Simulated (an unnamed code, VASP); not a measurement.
**Cross-check of CaO between VASP and the unnamed code**

Wanted: the spread between two codes on one cell, functional and k mesh.

Calculated with the unnamed code; plane waves, with VASP 6.6.1 beside it; elastic constants at LDA and zone-centre phonons at LDA.

### Step 1. Starting point

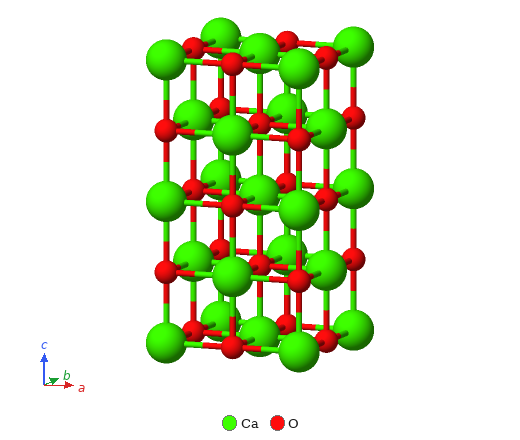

Start, viewed slightly off an axis; calcium green, oxygen red. 1×1×2 cells are drawn. This picture shows the conventional cell, with its axes. Some periodic images of atoms are drawn too.

### Step 2. VASP: elastic constants, LDA

Elastic constants are differences of stresses under small strains, so they test the stress and the mesh.

Lines of VASP's logs that name or quote its potential files are left out.

INCAR reads:

```
SYSTEM = CaO
PREC = Accurate
ENCUT = 800
EDIFF = 1E-08
NELM = 100
ISMEAR = 0
SIGMA = 0.03
LREAL = .FALSE.
ALGO = Normal
GGA = CA
NBANDS = 14
LORBIT = 11
LWAVE = .FALSE.
LCHARG = .FALSE.
KPAR = 4
IBRION = 6
NFREE = 2
POTIM = 0.015
ISIF = 3
NSW = 1
```

POSCAR reads:

```
CaO
1.0
    0.0000000000      2.3593926727      2.3593926727
    2.3593926727      0.0000000000      2.3593926727
    2.3593926727      2.3593926727      0.0000000000
Ca O
1 1
Direct
    0.0000000000      0.0000000000      0.0000000000
    0.5000000000      0.5000000000      0.5000000000
```

KPOINTS reads:

```
Automatic mesh
0
Gamma
10 10 10
0 0 0
```

The projector-augmented-wave data sets are Ca_sv and O (LDA family, release 64).

Command:

```
$ mpirun -np 4 vasp_std
```

Numbers of over 12 decimals in the logs are rounded to 6 here.

Output:

```text
[banner, memory and clock lines left out]
running    4 mpi-ranks, on    1 nodes
 distrk:  each k-point on    1 cores,    4 groups
 distr:  one band on    1 cores,    1 groups

 POSCAR found type information on POSCAR CaO
 POSCAR found :  2 types and       2 ions
 LDA part: xc-table for (Slater(with rela. corr.)+CA(PZ))
 , standard interpolation
 POSCAR, INCAR and KPOINTS ok, starting setup
 FFT: planning ... GRIDC
 FFT: planning ... GRID_SOFT
 FFT: planning ... GRID
 WAVECAR not read
 entering main loop
       N       E                     dE             d eps       ncg     rms          rms(c)
DAV:   1     0.155313823556E+03    0.15531E+03   -0.11029E+04  1316   0.164E+03
DAV:   2    -0.806904288308E+01   -0.16338E+03   -0.15178E+03  1538   0.361E+02
DAV:   3    -0.156500400475E+02   -0.75810E+01   -0.75053E+01  1540   0.784E+01
DAV:   4    -0.159407630633E+02   -0.29072E+00   -0.29037E+00  1948   0.127E+01
DAV:   5    -0.159426167867E+02   -0.18537E-02   -0.18536E-02  1516   0.124E+00    0.845E+00
DAV:   6    -0.143586058299E+02    0.15840E+01   -0.54191E+00  1372   0.234E+01    0.363E+00
DAV:   7    -0.142621015628E+02    0.96504E-01   -0.51602E-01  1644   0.763E+00    0.177E+00
DAV:   8    -0.142285392991E+02    0.33562E-01   -0.77600E-02  1620   0.290E+00    0.289E-01
DAV:  10    -0.142281616135E+02   -0.16160E-03   -0.36972E-04  1566   0.233E-01    0.440E-02
DAV:  11    -0.142281306367E+02    0.30977E-04   -0.58307E-05  1856   0.884E-02    0.713E-03
DAV:  12    -0.142281301172E+02    0.51953E-06   -0.41584E-06  1480   0.217E-02    0.340E-03
DAV:  13    -0.142281299929E+02    0.12422E-06   -0.34149E-07  1962   0.492E-03    0.593E-04
DAV:  14    -0.142281299917E+02    0.12290E-08   -0.18493E-08  1182   0.133E-03
   1 F= -.14228130E+02 E0= -.14228130E+02  d E =-.188763E-13
[... from here on, the cycles between the ionic steps are left out ...]
   2 F= -.14223751E+02 E0= -.14223751E+02  d E =-.166890E-16
   3 F= -.14222793E+02 E0= -.14222793E+02  d E =-.621376E-36
   9 F= -.14226665E+02 E0= -.14226665E+02  d E =-.269402E-11
  10 F= -.14226665E+02 E0= -.14226665E+02  d E =-.269582E-11
  11 F= -.14226665E+02 E0= -.14226665E+02  d E =-.254084E-11
  12 F= -.14226665E+02 E0= -.14226665E+02  d E =-.249930E-11
  13 F= -.14226665E+02 E0= -.14226665E+02  d E =-.259819E-11
  14 F= -.14227724E+02 E0= -.14227724E+02  d E =-.173702E-11
  15 F= -.14227724E+02 E0= -.14227724E+02  d E =-.205177E-11
  16 F= -.14227726E+02 E0= -.14227726E+02  d E =-.218173E-11
 Finite differences progress:
  Degree of freedom:   8/  8
  Displacement:        1/  2
  Total:              15/ 16
 bond charge predicted
       N       E                     dE             d eps       ncg     rms          rms(c)
DAV:   1    -0.142268021595E+02    0.92382E-03   -0.37758E+00  2856   0.126E+01    0.194E-01
DAV:   2    -0.142282344730E+02   -0.14323E-02   -0.27080E-02  3324   0.130E+00    0.105E-01
DAV:   3    -0.142277556983E+02    0.47877E-03   -0.16622E-03  3246   0.336E-01    0.429E-02
DAV:   4    -0.142277284784E+02    0.27220E-04   -0.23530E-04  3216   0.139E-01    0.200E-02
DAV:   5    -0.142277274429E+02    0.10354E-05   -0.10840E-05  3212   0.316E-02    0.132E-02
DAV:   6    -0.142277259704E+02    0.14725E-05   -0.32039E-06  3336   0.197E-02    0.155E-03
DAV:   7    -0.142277259852E+02   -0.14820E-07   -0.57157E-07  2928   0.676E-03    0.101E-03
DAV:   8    -0.142277259843E+02    0.87175E-09   -0.19313E-08  2912   0.151E-03
  17 F= -.14227726E+02 E0= -.14227726E+02  d E =-.220511E-11
 Finite differences progress:
  Degree of freedom:   8/  8
  Displacement:        2/  2
  Total:              16/ 16
```

From OUTCAR (step 2):

```text
ion  position               nearest neighbor table
   1  0.000  0.000  0.000-   2 2.36   2 2.36   2 2.36   2 2.36   2 2.36   2 2.36
   2  0.500  0.500  0.500-   1 2.36   1 2.36   1 2.36   1 2.36   1 2.36   1 2.36

  LATTYP: Found a face centered cubic cell.
 ALAT       =     4.7187853454

 Subroutine GETGRP returns: Found 48 space group operations
 (whereof 48 operations were pure point group operations)

The static configuration has the point symmetry O_h .

 Found     47 irreducible k-points:

   k-points           NKPTS =     47   k-points in BZ     NKDIM =     47   number of bands    NBANDS=     14

   dimension x,y,z NGX =    32 NGY =   32 NGZ =   32
   dimension x,y,z NGXF=    64 NGYF=   64 NGZF=   64

   ENCUT  =  800.0 eV  58.80 Ry    7.67 a.u.   7.70  7.70  7.70*2*pi/ulx,y,z

   NELECT =      16.0000    total number of electrons

 k-points in reciprocal lattice and weights: Automatic mesh
   0.00000000  0.00000000  0.00000000       0.001
   0.10000000  0.00000000  0.00000000       0.008
   0.20000000  0.00000000  0.00000000       0.008
   0.30000000  0.00000000  0.00000000       0.008
   0.40000000  0.00000000  0.00000000       0.008
   0.50000000  0.00000000  0.00000000       0.004
   0.10000000  0.10000000  0.00000000       0.006
   0.20000000  0.10000000  0.00000000       0.024
   0.30000000  0.10000000  0.00000000       0.024
[...]
-0.30000000  0.40000000  0.20000000       0.024
  -0.30000000  0.50000000  0.20000000       0.012

 average (electrostatic) potential at core
       1 -43.2354       2 -71.1096

 E-fermi :   2.4619

 k-point     1 :       0.0000    0.0000    0.0000
  band No.  band energies     occupation
    ...
      4     -15.5067      2.00000
      5     -12.9735      2.00000
      6       2.3384      2.00000
      7       2.3384      2.00000
      8       2.3384      2.00000
      9       7.3644      0.00000
     10       8.5756      0.00000
     11       8.5767      0.00000
     12       8.5767      0.00000
     13      10.2382      0.00000
    ...

 k-point     2 :       0.1000    0.0000    0.0000
  band No.  band energies     occupation
    ...
      4     -15.5130      2.00000
      5     -12.7703      2.00000
      6       1.9544      2.00000
      7       2.1801      2.00000
      8       2.1808      2.00000
      9       7.8307      0.00000
     10       8.5422      0.00000
     11       8.7641      0.00000
     12       8.7642      0.00000
     13      10.5076      0.00000
    ...

 k-point     3 :       0.2000    0.0000    0.0000
  band No.  band energies     occupation
    ...
      4     -15.5295      2.00000
      5     -12.3325      2.00000
      6       1.1290      2.00000
      7       1.8035      2.00000
      8       1.8041      2.00000
      9       8.5152      0.00000
     10       8.9568      0.00000
     11       9.2836      0.00000
     12       9.2836      0.00000
     13      11.2023      0.00000
    ...

  Total        0.0182570      0.0111381      0.0111381     -0.0000000     -0.0000000      0.0000000
  in kB        1.1135511      0.6793450      0.6793450     -0.0000000     -0.0000000      0.0000000
  external PRESSURE =       0.8240804 kB  Pullay stress =       0.0000000 kB

  energy-cutoff  :      800.00
  volume of cell :       26.27
      direct lattice vectors                 reciprocal lattice vectors
     0.000000000  2.359392673  2.359392673    -0.211918942  0.211918942  0.211918942
     2.359392673  0.000000000  2.359392673     0.211918942 -0.211918942  0.211918942
     2.359392673  2.359392673  0.000000000     0.211918942  0.211918942 -0.211918942

 POSITION                                       TOTAL-FORCE (eV/Angst)
 -----------------------------------------------------------------------------------
      0.00000      0.00000      0.00000        -0.053995      0.000000      0.000000
      2.34439      2.35939      2.35939         0.053995      0.000000      0.000000
 -----------------------------------------------------------------------------------
    total drift:                               -0.000158      0.000000      0.000000

  FREE ENERGIE OF THE ION-ELECTRON SYSTEM (eV)
  ---------------------------------------------------
  free  energy   TOTEN  =       -14.2277259843 eV

  energy  without entropy=      -14.2277259843  energy(sigma->0) =      -14.22772598

  SYMMETRIZED ELASTIC MODULI (kBar)
 Direction    XX          YY          ZZ          XY          YZ          ZX
 --------------------------------------------------------------------------------
 XX        2634.5757    630.2151    630.2151     -0.0000     -0.0000     -0.0000
 YY         630.2151   2634.5757    630.2151      0.0000      0.0000     -0.0000
 ZZ         630.2151    630.2151   2634.5757     -0.0000      0.0000      0.0000
 XY          -0.0000      0.0000     -0.0000    796.8232     -0.0000      0.0000
 YZ          -0.0000      0.0000      0.0000     -0.0000    796.8232      0.0000
 ZX          -0.0000     -0.0000      0.0000      0.0000      0.0000    796.8232
 --------------------------------------------------------------------------------

 Eigenvectors and eigenvalues of the dynamical matrix
 ----------------------------------------------------

   1 f  =    8.773756 THz    55.127136 2PiTHz  292.661003 cm-1    36.285324 meV
             X         Y         Z           dx          dy          dz
      0.000000  0.000000  0.000000     0.000000    0.000000   -0.534421
      2.359393  2.359393  2.359393     0.000000    0.000000    0.845219

   2 f  =    8.773756 THz    55.127136 2PiTHz  292.661003 cm-1    36.285324 meV
             X         Y         Z           dx          dy          dz
      0.000000  0.000000  0.000000    -0.126745   -0.519174    0.000000
      2.359393  2.359393  2.359393     0.200454    0.821104    0.000000

   3 f  =    8.773756 THz    55.127136 2PiTHz  292.661003 cm-1    36.285324 meV
             X         Y         Z           dx          dy          dz
      0.000000  0.000000  0.000000    -0.519174    0.126745    0.000000
      2.359393  2.359393  2.359393     0.821104   -0.200454    0.000000

   4 f/i=    0.002803 THz     0.017615 2PiTHz    0.093513 cm-1     0.011594 meV
             X         Y         Z           dx          dy          dz
      0.000000  0.000000  0.000000    -0.311393   -0.785767    0.000000
      2.359393  2.359393  2.359393    -0.196889   -0.496830    0.000000

   5 f/i=    0.002803 THz     0.017615 2PiTHz    0.093513 cm-1     0.011594 meV
             X         Y         Z           dx          dy          dz
      0.000000  0.000000  0.000000     0.000000    0.000000    0.845219
      2.359393  2.359393  2.359393     0.000000    0.000000    0.534421

   6 f/i=    0.002803 THz     0.017615 2PiTHz    0.093513 cm-1     0.011594 meV
             X         Y         Z           dx          dy          dz
      0.000000  0.000000  0.000000     0.785767   -0.311393    0.000000
      2.359393  2.359393  2.359393     0.496830   -0.196889    0.000000

 ELASTIC MODULI CONTR FROM IONIC RELAXATION (kBar)
 Direction    XX          YY          ZZ          XY          YZ          ZX
 --------------------------------------------------------------------------------
 XX           0.0000      0.0000      0.0000      0.0000      0.0000      0.0000
 YY           0.0000      0.0000      0.0000      0.0000      0.0000      0.0000
 ZZ           0.0000      0.0000      0.0000      0.0000      0.0000      0.0000
 XY           0.0000      0.0000      0.0000      0.0000      0.0000      0.0000
 YZ           0.0000      0.0000      0.0000      0.0000      0.0000      0.0000
 ZX           0.0000      0.0000      0.0000      0.0000      0.0000      0.0000
 --------------------------------------------------------------------------------

 TOTAL ELASTIC MODULI (kBar)
 Direction    XX          YY          ZZ          XY          YZ          ZX
 --------------------------------------------------------------------------------
 XX        2634.5757    630.2151    630.2151     -0.0000     -0.0000     -0.0000
 YY         630.2151   2634.5757    630.2151      0.0000      0.0000     -0.0000
 ZZ         630.2151    630.2151   2634.5757     -0.0000      0.0000      0.0000
 XY          -0.0000      0.0000     -0.0000    796.8232     -0.0000      0.0000
 YZ          -0.0000      0.0000      0.0000     -0.0000    796.8232      0.0000
 ZX          -0.0000     -0.0000      0.0000      0.0000      0.0000    796.8232
 --------------------------------------------------------------------------------

 total charge
# of ion       s       p       d       tot
------------------------------------------
    1        2.046   5.884   0.338   8.267
    2        1.536   3.452   0.000   4.988
--------------------------------------------------
tot          3.582   9.336   0.338  13.256

[... 3 further parts left out ...]
```

CONTCAR:

```
CaO
   1.00000000000000
     0.0000000000000000    2.3593926726999999    2.3593926726999999
     2.3593926726999999    0.0000000000000000    2.3593926726999999
     2.3593926726999999    2.3593926726999999    0.0000000000000000
  Ca              O
     1     1
Direct
     0.0000000000000000    0.0000000000000000    0.0000000000000000
     0.5031787841366047    0.4968212158633953    0.4968212158633953
```

(Part 1 of 2 ends here.)

[Lines on the potential files, build, host, timing and source positions are cut from VASP's logs without a mark.]

[Logs are printed without paths, hosts, clocks, repeated set-up lines and the standing remarks that a program may print on its own settings, such as how far it seeks lower states.]

[Hosts, paths, dates, database ids (printed as entryN), source tags and the programs' standing remarks are cut or masked in the printed files.]
